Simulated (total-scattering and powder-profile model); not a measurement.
# When intensities mislead: texture in Mn₂FeC₆N₆

Mn₂FeC₆N₆ (space group P3̄1m, No. 162), a = 6.037 Å and c = 6.428 Å (computed by DFT). The lines were simulated for Cu Kα₁ and Kα₂ radiation, once for crystallites that point in all directions alike and once for a sample with a preferred orientation. Lines that stand closer than their width are drawn as one, and each pattern is scaled to its own strongest.

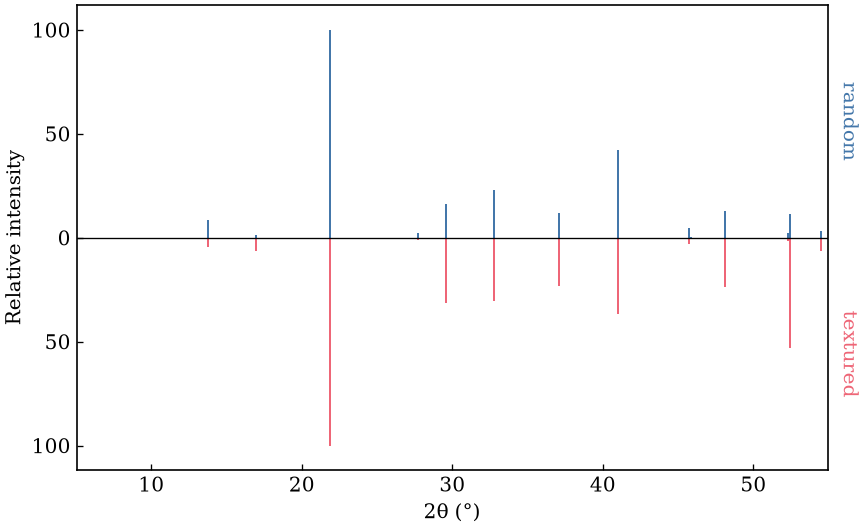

(300) at 52.5° changes most, from 12 % to 53 % of the strongest peak. The texture follows the March–Dollase function with parameter 0.5, under 1: crystallites lie mostly with (100) planes parallel to the sample's surface, as plates do, and reflections of planes near to them gain. The structure is taken as given: this run doesn't tell whether it is the form that the compound takes at room conditions.
